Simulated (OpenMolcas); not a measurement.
Multiconfigurational calculation, with input and output: Cr⁴⁺

Cr⁴⁺, among 4 point charges of −2 e at 1.97 Å, tetrahedron (Td), whose field is part of the energies. Computed at this level: state-averaged CASSCF, active space 2 electrons in the shell 3d, basis ANO-RCC-VDZP, DKH2 scalar Hamiltonian, spin-orbit coupling by RASSI with atomic mean-field integrals (OpenMolcas).

### Input
```
&GATEWAY
Coord
1

Cr 0.0 0.0 0.0
Basis=ANO-RCC-VDZP
Group=NoSym
NoMove
AngMom=0.0 0.0 0.0
AMFI
XField
4 Angstrom 0
1.137380 1.137380 1.137380 -2.000000
1.137380 -1.137380 -1.137380 -2.000000
-1.137380 1.137380 -1.137380 -2.000000
-1.137380 -1.137380 1.137380 -2.000000
&SEWARD
&RASSCF
FileOrb=start.orb
Symmetry=1
Spin=3
nActEl=2 0 0
Inactive=9
Ras2=5
CIRoot=10 10 1
SDav=10
CIMx=300
Iter=120 100
PrWF=0.3
OrbListing=Nothing
MaxOrb=0
>>> COPY $Project.JobIph JOB001
&RASSCF
FileOrb=start.orb
Symmetry=1
Spin=1
nActEl=2 0 0
Inactive=9
Ras2=5
CIRoot=15 15 1
SDav=15
CIMx=300
Iter=120 100
PrWF=0.3
OrbListing=Nothing
MaxOrb=0
>>> COPY $Project.JobIph JOB002
&RASSI
NrOfJobIphs=2 10 15
1 2 3 4 5 6 7 8 9 10
1 2 3 4 5 6 7 8 9 10 11 12 13 14 15
IphNames
JOB001
JOB002
EJob
SpinOrbit
DIPRint=1.0
SOCoupling=1000.0
Subsets=2
Property=9
'ANGMOM' 1 'ANGMOM' 2 'ANGMOM' 3 'MLTPL  1' 1 'MLTPL  1' 2 'MLTPL  1' 3
'AMFI' 1 'AMFI' 2 'AMFI' 3
SOProperty=3
'ANGMOM' 1 'ANGMOM' 2 'ANGMOM' 3
```

The file start.orb holds starting orbitals from an earlier step. A driver script formed the levels outside the program, from RASSI's spin-orbit matrix and the active-space energies, averaged over the components of each term or state.

Hardware: 1 CPU thread, shared host.

Run as:
```bash
OMP_NUM_THREADS=1 MOLCAS_MEM=1689 MOLCAS_PROJECT=a pymolcas a.inp > a.log  # once for each step of the input, in one work folder
```

### Log (extracts)
```
--- SEWARD ---
Basis set label: CR.ANO-RCC...5S4P2D1F.

      Electronic valence basis set:
      ------------------
      Associated Effective Charge  24.000000 au
      Associated Actual Charge     24.000000 au
      Nuclear Model: Point charge

      Shell  nPrim  nBasis  Cartesian Spherical Contaminant
         s      21       5        X
         p      15       4        X
         d      10       2                 X
         f       6       1                 X
                  Relativistic Douglas-Kroll-Hess integrals:
                    - DKH order of Hamiltonian: 2
                    - DKH order of Properties : 0
                  Atomic mean-field integrals
--- RASSCF ---
Wave function specifications:
      -----------------------------

      Number of closed shell electrons          18
      Number of electrons in active shells       2
      Max number of holes in RAS1 space          0
      Max nr of electrons in RAS3 space          0
      Number of inactive orbitals                9
      Number of active orbitals                  5
      Number of secondary orbitals              20
      Spin quantum number                      1.0
      State symmetry                             1
Orbital specifications:
      -----------------------

      Symmetry species                           1
                                                 a
      Frozen orbitals                            0
      Inactive orbitals                          9
      Active orbitals                            5
      RAS1 orbitals                              0
      RAS2 orbitals                              5
      RAS3 orbitals                              0
      Secondary orbitals                        20
      Deleted orbitals                           0
      Number of basis functions                 34
      Number of CSFs                            10
      Number of root(s) required                10
      Iter CI   SX   CI       RASSCF       Energy    max ROT     max BLB   max BLB  Level Ln srch  Step   QN
          iter iter root      energy       change     param      element    value   shift minimum  type update
 Nr of preliminary CI iterations:   1
      Total energies have been shifted. Add                -1000.00 au
        1   1    7    0   -54.12196456    0.00E+00  -2.89E-01*   7  20 1 -5.94E-01*  0.00   0.00    SX    NO
        2   1    7    0   -54.55748969   -4.36E-01* -3.25E-02    9  22 1  1.76E-01*  0.05   0.00    SX    NO
        3   1    6    0   -54.56886522   -1.14E-02*  2.47E-02    7  20 1 -2.85E-02*  0.00   0.00    SX    NO
        4   1    6    0   -54.56990963   -1.04E-03*  1.12E-02    9  22 1  1.54E-02*  0.01   0.00    SX    NO
        5   1    6    0   -54.57012029   -2.11E-04* -5.34E-03    8  21 1 -6.89E-03*  0.00   0.65    QN   YES
        6   1    5    0   -54.57020523   -8.49E-05* -6.47E-04    9  22 1 -4.80E-04*  0.00   1.01    QN   YES
        7   1    5    0   -54.57020563   -4.08E-07*  2.41E-04    9  22 1  2.39E-04*  0.00   0.66    QN   YES
        8   1    3    0   -54.57020578   -1.49E-07* -5.19E-06    9  10 1  2.01E-05   0.00   1.01    QN   YES
        9   1    3    0   -54.57020578   -4.29E-10   2.31E-06    7  11 1  6.18E-06   0.00   1.41    QN   YES
      Convergence after  9 iterations
       10   1    3    0   -54.57020578   -4.43E-11   2.31E-06    6  16 1 -5.50E-08   0.00   1.41    QN   YES
      Natural orbitals and occupation numbers for root  1
      sym 1:  -0.000000   0.000000   1.000000  -0.000000   1.000000
      Natural orbitals and occupation numbers for root  2
      sym 1:   0.960459  -0.000000   0.960459   0.039541   0.039541
      Natural orbitals and occupation numbers for root  3
      sym 1:   0.000000   0.240314   0.759686   0.240314   0.759686
::    RASSCF root number  1 Total energy:  -1054.60402612
::    RASSCF root number  2 Total energy:  -1054.59758539
::    RASSCF root number  3 Total energy:  -1054.59758539
::    RASSCF root number  4 Total energy:  -1054.59758539
::    RASSCF root number  5 Total energy:  -1054.59247744
::    RASSCF root number  6 Total energy:  -1054.59247744
::    RASSCF root number  7 Total energy:  -1054.59247744
::    RASSCF root number  8 Total energy:  -1054.50928108
::    RASSCF root number  9 Total energy:  -1054.50928108
::    RASSCF root number 10 Total energy:  -1054.50928108
--- RASSCF ---
Wave function specifications:
      -----------------------------

      Number of closed shell electrons          18
      Number of electrons in active shells       2
      Max number of holes in RAS1 space          0
      Max nr of electrons in RAS3 space          0
      Number of inactive orbitals                9
      Number of active orbitals                  5
      Number of secondary orbitals              20
      Spin quantum number                      0.0
      State symmetry                             1
Orbital specifications:
      -----------------------

      Symmetry species                           1
                                                 a
      Frozen orbitals                            0
      Inactive orbitals                          9
      Active orbitals                            5
      RAS1 orbitals                              0
      RAS2 orbitals                              5
      RAS3 orbitals                              0
      Secondary orbitals                        20
      Deleted orbitals                           0
      Number of basis functions                 34
      Number of CSFs                            15
      Number of root(s) required                15
      Iter CI   SX   CI       RASSCF       Energy    max ROT     max BLB   max BLB  Level Ln srch  Step   QN
          iter iter root      energy       change     param      element    value   shift minimum  type update
 Nr of preliminary CI iterations:   1
      Total energies have been shifted. Add                -1000.00 au
        1   1    6    0   -54.48531786    0.00E+00  -1.51E-02   11  24 1 -7.48E-03*  0.00   0.00    SX    NO
        2   1    6    0   -54.48586569   -5.48E-04* -4.51E-03    9  21 1 -8.99E-03*  0.00   0.00    SX    NO
        3   1    6    0   -54.48592913   -6.34E-05* -2.50E-03    9  21 1  3.67E-03*  0.00   0.00    SX    NO
        4   1    6    0   -54.48594279   -1.37E-05*  1.55E-03    9  21 1 -1.70E-03*  0.00   0.00    SX    NO
        5   1    5    0   -54.48594616   -3.36E-06*  6.01E-04    9  21 1  8.04E-04*  0.00   0.66    QN   YES
        6   1    4    0   -54.48594738   -1.22E-06* -3.10E-05    9  21 1  2.43E-05   0.00   1.00    QN   YES
        7   1    4    0   -54.48594738   -1.22E-09   8.88E-06    9  21 1 -1.08E-05   0.00   0.70    QN   YES
      Convergence after  7 iterations
        8   1    4    0   -54.48594738   -2.74E-10   8.88E-06    8  10 1 -3.21E-07   0.00   0.70    QN   YES
      Natural orbitals and occupation numbers for root  1
      sym 1:   0.029038   0.352822   0.179421   0.719359   0.719359
      Natural orbitals and occupation numbers for root  2
      sym 1:   0.021366   0.345149   0.194766   0.719359   0.719359
      Natural orbitals and occupation numbers for root  3
      sym 1:   0.528193   0.021578   0.492280   0.395039   0.562910
::    RASSCF root number  1 Total energy:  -1054.52707073
::    RASSCF root number  2 Total energy:  -1054.52707073
::    RASSCF root number  3 Total energy:  -1054.52227920
::    RASSCF root number  4 Total energy:  -1054.52227920
::    RASSCF root number  5 Total energy:  -1054.52227920
::    RASSCF root number  6 Total energy:  -1054.48671408
::    RASSCF root number  7 Total energy:  -1054.48503493
::    RASSCF root number  8 Total energy:  -1054.48503493
::    RASSCF root number  9 Total energy:  -1054.48503493
::    RASSCF root number 10 Total energy:  -1054.48297231
::    RASSCF root number 11 Total energy:  -1054.48297231
::    RASSCF root number 12 Total energy:  -1054.48069048
::    RASSCF root number 13 Total energy:  -1054.48069048
::    RASSCF root number 14 Total energy:  -1054.48069048
::    RASSCF root number 15 Total energy:  -1054.31839673
--- RASSI ---
SPIN-FREE ENERGIES:
  (Shifted by EMIN (a.u.) =      -1054.6040261156)

 SF State       Relative EMIN(au)   Rel lowest level(eV)    D:o, cm**(-1)      L_eff

     1             0.0000000000        0.0000000000              0.0000         3.0
     2             0.0064407260        0.1752610827           1413.5760         3.0
     3             0.0064407260        0.1752610827           1413.5760         3.0
     4             0.0064407260        0.1752610827           1413.5760         3.0
     5             0.0115486764        0.3142554951           2534.6415         3.0
     6             0.0115486764        0.3142554951           2534.6415         3.0
     7             0.0115486764        0.3142554951           2534.6415         3.0
    11             0.0769553838        2.0940626729          16889.7545         2.1
    12             0.0769553838        2.0940626729          16889.7545         2.1
    13             0.0817469181        2.2244469620          17941.3747         2.0
    14             0.0817469181        2.2244469620          17941.3747         2.0
    15             0.0817469181        2.2244469620          17941.3747         2.0
    10             0.0947450386        2.5781438403          20794.1324         1.0
     8             0.0947450386        2.5781438403          20794.1324         1.0
     9             0.0947450386        2.5781438403          20794.1324         1.0
    16             0.1173120390        3.1922232034          25747.0165         4.0
    17             0.1189911861        3.2379151242          26115.5467         4.0
    18             0.1189911861        3.2379151242          26115.5467         4.0
    19             0.1189911861        3.2379151242          26115.5467         4.0
    20             0.1210538079        3.2940419242          26568.2399         4.0
    21             0.1210538079        3.2940419242          26568.2399         4.0
    22             0.1233356361        3.3561336316          27069.0433         4.0
    23             0.1233356361        3.3561336316          27069.0433         4.0
    24             0.1233356361        3.3561336316          27069.0433         4.0
    25             0.2856293866        7.7723715618          62688.4043         0.0
     Dipole printing threshold changed to   1.00000000E+00

++ Dipole transition strengths (spin-free states):
   -----------------------------------------------
     for osc. strength at least  1.00000000E+00

  ( Max oscillator strength is only    3.0510400228255537E-006 )
--
Eigenvalues of complex Hamiltonian:
   -----------------------------------
  (Shifted by EMIN (a.u.) =      -1054.6040261156)

 SO State       Relative EMIN(au)   Rel lowest level(eV)    D:o, cm**(-1)     J-value

     1            -0.0007614493        0.0000000000              0.0000         2.1
     2            -0.0007614493        0.0000000000              0.0000         2.2
     3            -0.0007614493        0.0000000000              0.0000         2.2
     4             0.0053966119        0.1675693814           1351.5382         2.1
     5             0.0053966119        0.1675693814           1351.5382         1.8
     6             0.0056686666        0.1749723665           1411.2473         2.4
     7             0.0062339216        0.1903537403           1535.3065         2.7
     8             0.0062339216        0.1903537403           1535.3065         2.5
     9             0.0062339216        0.1903537403           1535.3065         2.5
    10             0.0064654615        0.1966542625           1586.1236         2.8
    11             0.0064654615        0.1966542625           1586.1236         2.4
    12             0.0064654615        0.1966542625           1586.1236         2.4
    13             0.0108858745        0.3169398254           2556.2921         2.5
    14             0.0108858745        0.3169398254           2556.2921         2.5
    15             0.0108858745        0.3169398254           2556.2921         2.7
    16             0.0117191411        0.3396141658           2739.1730         3.2
    17             0.0117191411        0.3396141658           2739.1730         2.7
    18             0.0130437704        0.3756591650           3029.8955         2.2
    19             0.0130437704        0.3756591650           3029.8955         3.5
    20             0.0130437704        0.3756591649           3029.8955         3.3
    21             0.0138371994        0.3972494690           3204.0330         3.2
    22             0.0767937301        2.1103839419          17021.3944         1.2
    23             0.0767937301        2.1103839419          17021.3944         2.0
    24             0.0814569398        2.2372763436          18044.8506         1.4
    25             0.0814569398        2.2372763436          18044.8506         1.8
    26             0.0814569398        2.2372763436          18044.8506         1.5
    27             0.0931326375        2.5549882619          20607.3701         0.0
    28             0.0939753702        2.5779201866          20792.3285         0.6
    29             0.0939753702        2.5779201866          20792.3285         0.6
    30             0.0939753702        2.5779201866          20792.3285         1.0
    31             0.0957543931        2.6263298662          21182.7789         1.9
    32             0.0957543931        2.6263298662          21182.7789         1.2
    33             0.0958726709        2.6295483696          21208.7379         1.0
    34             0.0958726709        2.6295483696          21208.7379         1.8
    35             0.0958726709        2.6295483696          21208.7379         1.8
    36             0.1173352210        3.2135741095          25919.2232         3.2
    37             0.1190130844        3.2592310995          26287.4716         3.0
    38             0.1190130844        3.2592310995          26287.4716         2.7
    39             0.1190130844        3.2592310995          26287.4716         3.8
    40             0.1210797566        3.3154681149          26741.0538         3.5
    41             0.1210797566        3.3154681149          26741.0538         2.8
Weights of the five most important spin-orbit-free states for each spin-orbit state.

 SO State  Total energy (au)           Spin-free states, spin, and weights
 -------------------------------------------------------------------------------------------------------
    1        -0.000761       1 1.0  0.8970    4 1.0  0.0446    3 1.0  0.0442    2 1.0  0.0117    5 1.0  0.0009
    2        -0.000761       1 1.0  0.8970    2 1.0  0.0490    3 1.0  0.0367    4 1.0  0.0148    7 1.0  0.0008
    3        -0.000761       1 1.0  0.8970    4 1.0  0.0412    2 1.0  0.0398    3 1.0  0.0196    6 1.0  0.0010
    4         0.005397       3 1.0  0.3536    4 1.0  0.3362    2 1.0  0.0902    7 1.0  0.0833    5 1.0  0.0829
    5         0.005397       2 1.0  0.4298    4 1.0  0.1838    3 1.0  0.1664    6 1.0  0.0932    5 1.0  0.0631
    6         0.005669       3 1.0  0.3333    4 1.0  0.3333    2 1.0  0.3333    6 1.0  0.0000    5 1.0  0.0000
    7         0.006234       3 1.0  0.3969    4 1.0  0.3899    1 1.0  0.0988    6 1.0  0.0489    5 1.0  0.0333
    8         0.006234       2 1.0  0.3956    4 1.0  0.2358    3 1.0  0.1638    1 1.0  0.0988    6 1.0  0.0360
    9         0.006234       2 1.0  0.3912    3 1.0  0.2345    4 1.0  0.1696    1 1.0  0.0988    7 1.0  0.0483
   10         0.006465       4 1.0  0.4722    3 1.0  0.4670    6 1.0  0.0248    5 1.0  0.0174    7 1.0  0.0115
   11         0.006465       2 1.0  0.4889    4 1.0  0.4499    6 1.0  0.0266    7 1.0  0.0174    5 1.0  0.0097
   12         0.006465       3 1.0  0.4719    2 1.0  0.4502    5 1.0  0.0266    7 1.0  0.0249    4 1.0  0.0242
```

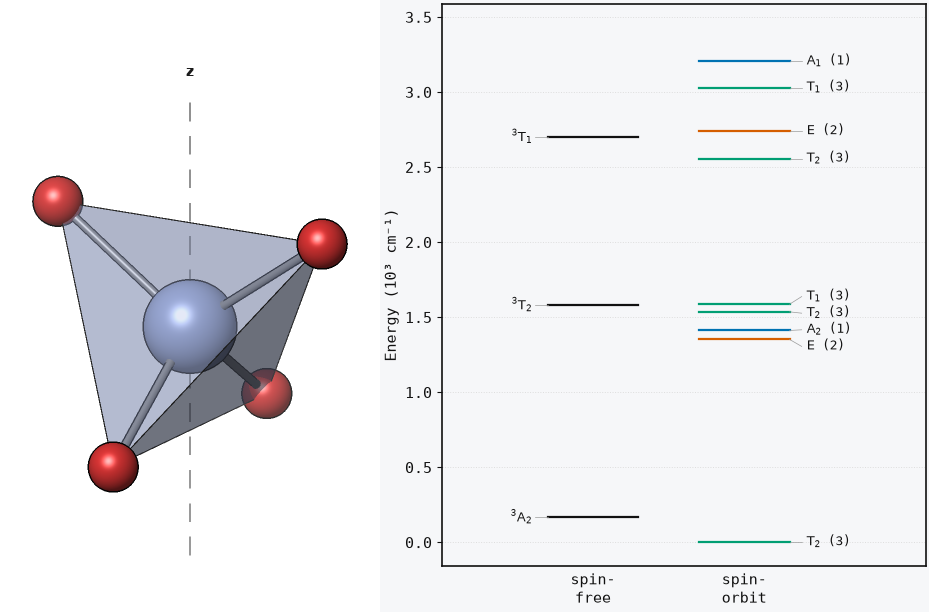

*Cr⁴⁺ (3d²) among 4 point charges of −2 e at 1.97 Å, arranged as: tetrahedron (Td), with its levels. Labels give the representation in O, Td, D4 or D3 as the site allows (double group for half-integer spin) where it could be assigned and, in brackets, the degeneracy; spin-free states, where drawn, share the zero of the spin-orbit levels.*

The ground level is T₂, 3-fold degenerate, 100 % from states of spin multiplicity 3. The next level lies at 1,350 cm⁻¹ (E). The lowest spin-free state is ³A₂, from the free-ion F term; of the same spin there follow at 1,410 cm⁻¹ (³T₂) and 2,530 cm⁻¹ (³T₁) above it. A ligand-field fit to the spin-free states gives |10Dq| = 1,450 cm⁻¹, B = 1,270 and C = 4,770 cm⁻¹ (rms misfit 40 cm⁻¹).

### Key numbers

- outcome: converged
- energy of the lowest spin-free term: −1054.60403 hartree
- energy of the lowest spin-orbit level: −1054.60479 hartree
- largest spread among components of a term: 0.0 cm⁻¹
- wall time: 6.2 s

### Notes

Without dynamic correlation the splittings between terms come out too large, often by 20 to 50 %. Limits: point charges lack covalency, field too small at true ligand charges.
